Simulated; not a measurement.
**AlGaH (quartet): correlated methods under varied settings at distance Al1–H3 = 2.544 Å**

Aim: run AlGaH (quartet) at one geometry under a spread of methods and options, and see what each costs and gives.

Program: an electronic-structure code, Gaussian basis. Level of theory: the settings change from run to run. These are calculated values, not measurements.

32 further runs of the same task are left out: 25 that didn't finish, 7 set aside as unsound or not needed.

## 1. The geometry

The geometry derives from a PBE0/def2-TZVP stationary point (not a proven minimum). One bond is set to the value named and the two fragments are kept rigid. No spin-orbit coupling is included. The filled d shell of Ga may be among the frozen orbitals whatever the setting's name suggests; the logs give the count.

3 atoms, charge 0, spin multiplicity 4.

Atoms are counted from 1 here; the program's logs count them from 0.

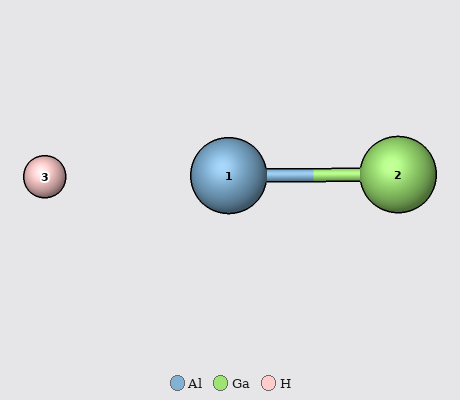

The structure; aluminium light blue, gallium green, hydrogen pink; atoms are numbered from 1 in the order of the file.

## 2. MP2 on UHF/def2-mTZVP

in.yaml reads:

```yaml
crystal:
  periodic: [false, false, false]
  atoms:
    - {symbol: Al, position_ang: [0.000000, 0.000000, -0.066800]}
    - {symbol: Ga, position_ang: [0.000000, 0.000000, -2.410400]}
    - {symbol: H, position_ang: [0.000000, 0.000000, 2.477200]}
basis:
  gaussian: {orbitals: def2-mTZVP, fitting: {mean_field: def2-universal-jkfit}, point_charges: [{charge: -0.50, position_ang: [2.525, -0.004, -0.982]}]}
magnetization: {spin_polarized: true, initial_magnetization: 3}
correlation: {method: mp2, electrons: outside_noble_gas}
accuracy: high
scf: {lower_state_search: off}
```

Started as:

```sh
dft run in.yaml --threads 1 --pin off --events-out ev --progress --plain --max-ram 2393MiB
```

Standard output:

```text
Functional definition: HF
  name "HF"
  cite "Fock, Z. Phys. 61, 126 (1930) doi:10.1007/BF01340294"
  parent pbe
  exchange = exact_x
  correlation = 0
these checks for a lower state are left out or cut short: stability, starts, cluster_reference, orbital_swaps, neighbouring_geometries, increment
412 factors; integrals over basis functions are off by at most 9.9e-1 eV
mean field evaluation 1: about -58928.5567 eV, gradient 5.6e0 eV
mean field evaluation 2: about -58929.1370 eV, gradient 3.4e0 eV
mean field evaluation 4: about -58929.4621 eV, gradient 1.4e0 eV
mean field evaluation 8: about -58929.6077 eV, gradient 1.7e-1 eV
mean field evaluation 16: about -58929.6376 eV, gradient 5.4e-2 eV
mean field evaluation 32: about -58929.6390 eV, gradient 8.4e-7 eV
mean field -58929.63900408 eV, -2165.6242894558 hartree, gradient 5.4e-8 eV, S^2 4.060205; 0 other end points of the search recorded, 0 dependent functions left out
19 core orbitals not correlated: weight in the atoms' cores, before any rotation towards them, 0.999 or more for the frozen orbitals, at most 0.000 for the correlated occupied ones
reference -58929.63900408 eV, -2165.6242894558 hartree; 5, 2 occupied and 37, 40 virtual orbitals, 412 factors
second order -1.91919248 eV of doubles, -0.00000000 eV of singles
Total energy: -58931.55819656 eV, -2165.6948184787 hartree
Checks for a lower state left out: stability, starts, cluster_reference, orbital_swaps, neighbouring_geometries, increment
```

It took 6.5 s on 1 thread of Intel Xeon at 2.50GHz, shared host.

From the report: ⟨S²⟩ of the determinant 4.060 (pure quartet: 3.75).

## 3. MP2 on ROHF/6-31G

in.yaml reads:

```yaml
crystal:
  periodic: [false, false, false]
  atoms:
    - {symbol: Al, position_ang: [0.000000, 0.000000, -0.066800]}
    - {symbol: Ga, position_ang: [0.000000, 0.000000, -2.410400]}
    - {symbol: H, position_ang: [0.000000, 0.000000, 2.477200]}
basis:
  gaussian: {orbitals: 6-31G}
magnetization: {spin_polarized: false, initial_magnetization: 3}
correlation: {method: mp2, electrons: outside_noble_gas}
```

The command is unchanged.

Standard output:

```text
Functional definition: HF
  name "HF"
  cite "Fock, Z. Phys. 61, 126 (1930) doi:10.1007/BF01340294"
  parent pbe
  exchange = exact_x
  correlation = 0
420 factors; integrals over basis functions are off by at most 1.6e-4 eV
mean field evaluation 1: about -58918.7223 eV, gradient 4.6e0 eV
mean field evaluation 2: about -58918.7378 eV, gradient 4.6e0 eV
mean field evaluation 4: about -58919.1450 eV, gradient 1.5e0 eV
mean field evaluation 8: about -58919.3472 eV, gradient 4.1e-1 eV
mean field evaluation 16: about -58919.3505 eV, gradient 2.6e-5 eV
mean field evaluation 32: about -58919.0340 eV, gradient 2.0e-6 eV
mean field evaluation 64: about -58919.3452 eV, gradient 3.1e-1 eV
mean field evaluation 96: about -58919.2058 eV, gradient 1.2e0 eV
mean field evaluation 128: about -58918.8463 eV, gradient 3.2e-1 eV
mean field -58919.35045984 eV, -2165.2461924291 hartree, gradient 2.1e-6 eV, S^2 3.750000; 13 other end points of the search recorded, 0 dependent functions left out
mean field evaluation 160: about -58919.7793 eV, gradient 5.1e-2 eV
mean field evaluation 192: about -58915.7621 eV, gradient 4.8e0 eV
mean field evaluation 224: about -58918.9084 eV, gradient 3.5e-2 eV
19 core orbitals not correlated: weight in the atoms' cores, before any rotation towards them, 0.998 or more for the frozen orbitals, at most 0.001 for the correlated occupied ones
reference -58919.35045984 eV, -2165.2461924291 hartree; 5, 2 occupied and 20, 23 virtual orbitals, 420 factors
second order -1.69870777 eV of doubles, -0.06011249 eV of singles
Total energy: -58921.10928010 eV, -2165.3108278814 hartree
```

It took 36 s on 1 thread of Intel Xeon at 2.50GHz, shared host.

## 4. BCCD on ROHF/6-31G

in.yaml: that of step 3 with these lines changed.

```diff
@@ -9,2 +9,2 @@
 magnetization: {spin_polarized: false, initial_magnetization: 3}
-correlation: {method: mp2, electrons: outside_noble_gas}
+correlation: {method: bccd, electrons: outside_noble_gas}
```

The command is unchanged.

Standard output:

```text
Functional definition: HF
  name "HF"
  cite "Fock, Z. Phys. 61, 126 (1930) doi:10.1007/BF01340294"
  parent pbe
  exchange = exact_x
  correlation = 0
420 factors; integrals over basis functions are off by at most 1.6e-4 eV
mean field evaluation 1: about -58918.7223 eV, gradient 4.6e0 eV
mean field evaluation 2: about -58918.7378 eV, gradient 4.6e0 eV
mean field evaluation 4: about -58919.1450 eV, gradient 1.5e0 eV
mean field evaluation 8: about -58919.3472 eV, gradient 4.1e-1 eV
mean field evaluation 16: about -58919.3505 eV, gradient 2.6e-5 eV
mean field evaluation 32: about -58918.4761 eV, gradient 3.9e0 eV
mean field evaluation 64: about -58918.8505 eV, gradient 3.2e-5 eV
mean field evaluation 96: about -58919.3481 eV, gradient 3.0e-1 eV
mean field evaluation 128: about -58918.6910 eV, gradient 2.8e0 eV
mean field evaluation 160: about -58916.1049 eV, gradient 2.8e0 eV
mean field evaluation 192: about -58918.8504 eV, gradient 6.1e-2 eV
mean field evaluation 224: about -58915.6951 eV, gradient 2.5e0 eV
mean field evaluation 256: about -58917.3750 eV, gradient 6.2e-2 eV
mean field evaluation 288: about -58916.3677 eV, gradient 1.9e-2 eV
mean field evaluation 320: about -58915.8074 eV, gradient 5.3e0 eV
mean field evaluation 352: about -58916.1974 eV, gradient 1.8e-1 eV
mean field evaluation 384: about -58918.8093 eV, gradient 1.6e0 eV
mean field evaluation 416: about -58918.8505 eV, gradient 8.0e-3 eV
mean field evaluation 448: about -58917.4010 eV, gradient 1.4e0 eV
mean field evaluation 480: about -58916.4935 eV, gradient 7.4e-1 eV
mean field evaluation 512: about -58916.3677 eV, gradient 1.0e-2 eV
mean field evaluation 544: about -58916.4926 eV, gradient 1.1e0 eV
mean field evaluation 576: about -58916.1972 eV, gradient 2.4e-1 eV
mean field evaluation 608: about -58915.9134 eV, gradient 2.3e-3 eV
mean field evaluation 640: about -58915.9482 eV, gradient 4.8e0 eV
mean field evaluation 672: about -58915.5298 eV, gradient 1.3e0 eV
mean field evaluation 704: about -58914.4334 eV, gradient 1.9e0 eV
mean field evaluation 736: about -58914.4501 eV, gradient 3.2e-2 eV
mean field evaluation 768: about -58919.3319 eV, gradient 7.4e-1 eV
mean field evaluation 800: about -58918.8505 eV, gradient 3.3e-3 eV
mean field evaluation 832: about -58917.3748 eV, gradient 6.1e-4 eV
mean field evaluation 864: about -58916.2024 eV, gradient 2.1e-1 eV
mean field evaluation 896: about -58915.8055 eV, gradient 5.5e0 eV
mean field evaluation 928: about -58916.4546 eV, gradient 2.2e-1 eV
mean field -58919.35045984 eV, -2165.2461924291 hartree, gradient 2.1e-6 eV, S^2 3.750000; 20 other end points of the search recorded, 0 dependent functions left out
mean field evaluation 960: about -58919.7793 eV, gradient 5.1e-2 eV
mean field evaluation 992: about -58915.7621 eV, gradient 4.8e0 eV
mean field evaluation 1024: about -58918.9084 eV, gradient 3.5e-2 eV
determinant -58919.35045984 eV, -2165.2461924291 hartree, with singles and doubles -58921.85233860 eV, -2165.3381347775 hartree
determinant -58919.03402604 eV, -2165.2345637013 hartree, with singles and doubles -58921.82179938 eV, -2165.3370124818 hartree
determinant -58918.92651128 eV, -2165.2306126067 hartree, with singles and doubles -58921.87709937 eV, -2165.3390447189 hartree
determinant -58918.85054758 eV, -2165.2278209924 hartree, with singles and doubles -58920.85579694 eV, -2165.3015125469 hartree
determinant -58917.37479559 eV, -2165.1735881071 hartree, with singles and doubles -58919.49627715 eV, -2165.2515511163 hartree
determinant -58916.49102120 eV, -2165.1411099970 hartree, with singles and doubles -58919.69460688 eV, -2165.2588395996 hartree
determinant -58916.40587296 eV, -2165.1379808571 hartree, with singles and doubles -58919.18974206 eV, -2165.2402861594 hartree
determinant -58916.36771966 eV, -2165.1365787490 hartree, with singles and doubles -58918.18738182 eV, -2165.2034501000 hartree
determinant -58916.21483774 eV, -2165.1309604421 hartree, with singles and doubles -58918.59166158 eV, -2165.2183071073 hartree
determinant -58915.91336268 eV, -2165.1198814381 hartree, with singles and doubles -58918.37234429 eV, -2165.2102473456 hartree
determinant -58919.35045984 eV, -2165.2461924291 hartree, with singles and doubles -58921.88997645 eV, -2165.3395179432 hartree
determinant -58919.03402604 eV, -2165.2345637013 hartree, with singles and doubles -58921.84487199 eV, -2165.3378603848 hartree
determinant -58918.92651128 eV, -2165.2306126067 hartree, with singles and doubles -58921.87545048 eV, -2165.3389841234 hartree
19 core orbitals not correlated: weight in the atoms' cores, before any rotation towards them, 0.998 or more for the frozen orbitals, at most 0.001 for the correlated occupied ones
reference -58918.92651128 eV, -2165.2306126067 hartree; 5, 2 occupied and 20, 23 virtual orbitals, 420 factors
second order -1.95440211 eV of doubles, -0.18781526 eV of singles
cycle   1  -2.97043410 eV  change   -2.1e-2 eV  update   2.2e-2
cycle   2  -2.96955593 eV  change    8.8e-4 eV  update   1.1e-2
cycle   3  -2.96913830 eV  change    4.2e-4 eV  update   6.9e-3
cycle   4  -2.96716076 eV  change    2.0e-3 eV  update   5.2e-3
cycle   5  -2.96509970 eV  change    2.1e-3 eV  update   3.5e-3
cycle   6  -2.96342564 eV  change    1.7e-3 eV  update   2.3e-3
cycle   7  -2.96284815 eV  change    5.8e-4 eV  update   1.5e-3
cycle   8  -2.96335897 eV  change   -5.1e-4 eV  update   9.3e-4
cycle   9  -2.96354425 eV  change   -1.9e-4 eV  update   4.7e-4
cycle  10  -2.96369845 eV  change   -1.5e-4 eV  update   1.9e-4
cycle  11  -2.96362033 eV  change    7.8e-5 eV  update   8.3e-5
cycle  12  -2.96360495 eV  change    1.5e-5 eV  update   4.7e-5
cycle  13  -2.96359015 eV  change    1.5e-5 eV  update   2.6e-5
cycle  14  -2.96358465 eV  change    5.5e-6 eV  update   1.2e-5
cycle  15  -2.96358091 eV  change    3.7e-6 eV  update   5.6e-6
WARN: the results are in doubt because among natural orbitals full CI differs from the method by -0.120 eV
Total energy: -58921.89009219 eV, -2165.3395221965 hartree
In doubt: among natural orbitals full CI differs from the method by -0.120 eV
```

Run time: 86 s. Hardware: 1 thread of Intel Xeon at 2.50GHz, shared host.

From the report: correlation -2.9636 eV; largest double amplitude 0.16. Mind the lines of doubt at the end of the log.

## 5. BCCD on UHF/def2-SVPD

in.yaml reads:

```yaml
crystal:
  periodic: [false, false, false]
  atoms:
    - {symbol: Al, position_ang: [0.000000, 0.000000, -0.066800]}
    - {symbol: Ga, position_ang: [0.000000, 0.000000, -2.410400]}
    - {symbol: H, position_ang: [0.000000, 0.000000, 2.477200]}
basis:
  gaussian: {orbitals: def2-SVPD}
magnetization: {spin_polarized: true, initial_magnetization: 3}
correlation: {method: bccd, electrons: outside_noble_gas, diis_vectors: 4}
scf: {lower_state_search: off}
output: {forces: true}
```

Same command.

Standard output:

```text
Functional definition: HF
  name "HF"
  cite "Fock, Z. Phys. 61, 126 (1930) doi:10.1007/BF01340294"
  parent pbe
  exchange = exact_x
  correlation = 0
these checks for a lower state are left out or cut short: starts, cluster_reference, orbital_swaps, neighbouring_geometries, increment
652 factors; integrals over basis functions are off by at most 5.6e-4 eV
mean field evaluation 1: about -58919.5373 eV, gradient 5.1e0 eV
mean field evaluation 2: about -58919.5426 eV, gradient 5.1e0 eV
mean field evaluation 4: about -58920.2875 eV, gradient 2.2e0 eV
mean field evaluation 8: about -58920.5275 eV, gradient 3.1e-1 eV
mean field evaluation 16: about -58920.5375 eV, gradient 1.4e-6 eV
mean field -58920.53748008 eV, -2165.2898146184 hartree, gradient 1.4e-6 eV, S^2 4.112000; 0 other end points of the search recorded, 0 dependent functions left out
19 core orbitals not correlated: weight in the atoms' cores, before any rotation towards them, 0.999 or more for the frozen orbitals, at most 0.000 for the correlated occupied ones
reference -58920.53748008 eV, -2165.2898146184 hartree; 5, 2 occupied and 46, 49 virtual orbitals, 652 factors
second order -2.14252095 eV of doubles, -0.00000000 eV of singles
cycle   1  -2.62617024 eV  change   -4.8e-1 eV  update   9.0e-2
cycle   2  -2.91280842 eV  change   -2.9e-1 eV  update   5.4e-2
cycle   3  -2.98946960 eV  change   -7.7e-2 eV  update   3.3e-2
cycle   4  -3.01621345 eV  change   -2.7e-2 eV  update   2.0e-2
cycle   5  -3.02451837 eV  change   -8.3e-3 eV  update   1.1e-2
cycle   6  -3.02461641 eV  change   -9.8e-5 eV  update   6.4e-3
cycle   7  -3.02616731 eV  change   -1.6e-3 eV  update   4.6e-3
cycle   8  -3.02956990 eV  change   -3.4e-3 eV  update   3.5e-3
cycle   9  -3.03152846 eV  change   -2.0e-3 eV  update   2.5e-3
cycle  10  -3.03204735 eV  change   -5.2e-4 eV  update   1.6e-3
cycle  11  -3.03148740 eV  change    5.6e-4 eV  update   8.5e-4
cycle  12  -3.03090136 eV  change    5.9e-4 eV  update   4.6e-4
cycle  13  -3.03082734 eV  change    7.4e-5 eV  update   2.7e-4
cycle  14  -3.03081451 eV  change    1.3e-5 eV  update   1.5e-4
cycle  15  -3.03082656 eV  change   -1.2e-5 eV  update   7.6e-5
cycle  16  -3.03082606 eV  change    5.0e-7 eV  update   4.5e-5
cycle  17  -3.03082520 eV  change    8.6e-7 eV  update   3.1e-5
cycle  18  -3.03082072 eV  change    4.5e-6 eV  update   2.4e-5
cycle  19  -3.03081576 eV  change    5.0e-6 eV  update   1.9e-5
cycle  20  -3.03081293 eV  change    2.8e-6 eV  update   1.4e-5
cycle  21  -3.03081375 eV  change   -8.2e-7 eV  update   8.5e-6
cycle  22  -3.03081470 eV  change   -9.4e-7 eV  update   4.2e-6
cycle  23  -3.03081472 eV  change   -2.2e-8 eV  update   2.3e-6
cycle  24  -3.03081460 eV  change    1.2e-7 eV  update   1.4e-6
cycle  25  -3.03081437 eV  change    2.3e-7 eV  update   6.4e-7
cycle  26  -3.03081421 eV  change    1.6e-7 eV  update   3.1e-7
cycle  27  -3.03081404 eV  change    1.7e-7 eV  update   1.9e-7
the calculation of the forces begins
Total energy: -58923.56829413 eV, -2165.4011949801 hartree
Atom 0 at     0.000000     0.000000    -0.066800 Å, force     0.000000     0.000000     2.018592 eV/Å
Atom 1 at     0.000000     0.000000    -2.410400 Å, force    -0.000000    -0.000000    -0.762113 eV/Å
Atom 2 at     0.000000     0.000000     2.477200 Å, force    -0.000000    -0.000000    -1.256479 eV/Å
Dipole moment:     0.000000     0.000000    -0.186775 e Å
Checks for a lower state left out: starts, cluster_reference, orbital_swaps, neighbouring_geometries, increment
```

It took 45 s on 1 thread of Intel Xeon at 2.50GHz, shared host; peak memory 0.31 GiB.

From the report: ⟨S²⟩ of the determinant 4.112 (pure quartet: 3.75); correlation -3.0308 eV; largest double amplitude 0.13.

## 6. All runs side by side

Where basis and cores are those of an earlier FCI/6-31G run (-58922.0625 eV), and the state is the same kind, the miss against it is given. † marks a result that the program doubts.

| level | correlated | functions | energy (eV) | from FCI (meV) | time |
| --- | --- | --- | --- | --- | --- |
| MP2 on UHF/def2-mTZVP (beside a point charge) | outside noble gas | 61 | -58931.5582 |  | 6.5 s |
| MP2 on ROHF/6-31G | outside noble gas | 44 | -58921.1093 | 953.2 | 36 s |
| BCCD on ROHF/6-31G † | outside noble gas | 44 | -58921.8901 | 172.4 | 86 s |
| BCCD on UHF/def2-SVPD | outside noble gas | 70 | -58923.5683 |  | 45 s |

## 7. What came out

```
quantity                                                 value
    runs                                                     4
quickest  MP2 on UHF/def2-mTZVP (beside a point charge), 6.5 s
 slowest                            BCCD on ROHF/6-31G †, 86 s
```

Total energies in different bases, with other cores or another treatment of relativity can't be set against each other. BCCD on ROHF/6-31G † took 13 times as long as MP2 on UHF/def2-mTZVP (beside a point charge); the jobs differ in more than the method. Among the correlated runs with a miss given, it spans +172 to +953 meV.
